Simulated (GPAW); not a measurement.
Two runs on CaS (Oldhamite).

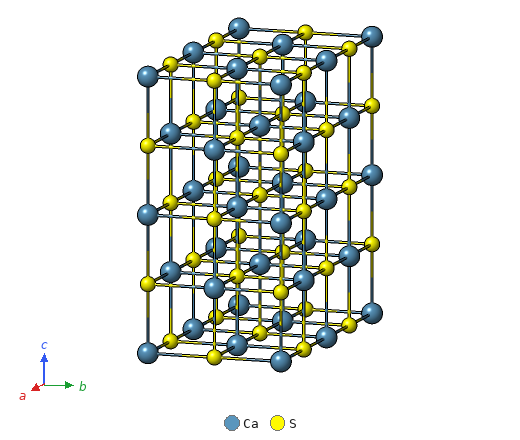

The structure (calcium blue, sulfur yellow). 2×1×2 conventional cells are drawn. Some periodic images of atoms are drawn too.

The database entry behind the starting cell differs from later determinations by our own check (0.1 to 0.3 % short, probably kX units), so it need not match the best structure at ambient conditions.

```cif
data_structure
_symmetry_space_group_name_H-M 'P 1'
_symmetry_Int_Tables_number 1
_cell_length_a 4.0206
_cell_length_b 4.0206
_cell_length_c 4.0206
_cell_angle_alpha 60.000
_cell_angle_beta 60.000
_cell_angle_gamma 60.000
_cell_volume 45.96
loop_
_atom_site_label
_atom_site_type_symbol
_atom_site_fract_x
_atom_site_fract_y
_atom_site_fract_z
_atom_site_occupancy
Ca1 Ca 0.00000 0.00000 0.00000 1
S2 S 0.50000 0.50000 0.50000 1
```

The cell and positions come from the Crystallography Open Database and are kept as given unless a step says otherwise.

The first (GPAW, G0W0 on LDA, PAW, 6×6×6 mesh, 241 bands, screening to 175 eV, Godby-Needs plasmon pole) moved the gap on the mesh from 2.16 eV to 4.19 eV.

Question: What gap does the second give (GPAW, G0W0 with rALDA vertex on LDA, PAW, 6×6×6 mesh, 112 bands, screening to 105 eV, Godby-Needs plasmon pole)?

4.13 eV, that is −0.06 eV from the first. 

These stock PAW sets were not made for GW.

In the G0W0 with rALDA vertex run levels were corrected at 2 k points alone, so a gap called «on the mesh» is the least over those, and an edge elsewhere would be missed.

Measured cost of this study's runs, whether or not they are used above (GPAW, LDA, CaS, 2 atoms, k-mesh 6×6×6, cutoff 450 eV), all on 4 MPI ranks of Intel Xeon Platinum 8259CL at 2.50GHz (Skylake/Cascade Lake), shared host:

| run | bands | screening cutoff | frequencies | wall time |
| --- | --- | --- | --- | --- |
| states at fixed density | 251 | – | – | 15 s |
| GW | 241 | 175 eV | plasmon pole | 37 min |
| GW | 112 | 105 eV | plasmon pole | 5 min |

Each time is that of one step. Some steps read the files of earlier runs, which need not all be listed here.

[Paths, hosts, dates, memory and timing lines, banners, echoed tables and standing remarks are left out of the program output.]

[Logs are printed without paths, hosts, clocks, repeated set-up lines and the standing remarks that a program may print on its own settings, such as how far it seeks lower states.]

[Runs of the session that timed out or met a known fault of the program may be left out.]

[Hosts, paths, dates, database ids (printed as entryN), source tags and the programs' standing remarks are cut or masked in the printed files.]
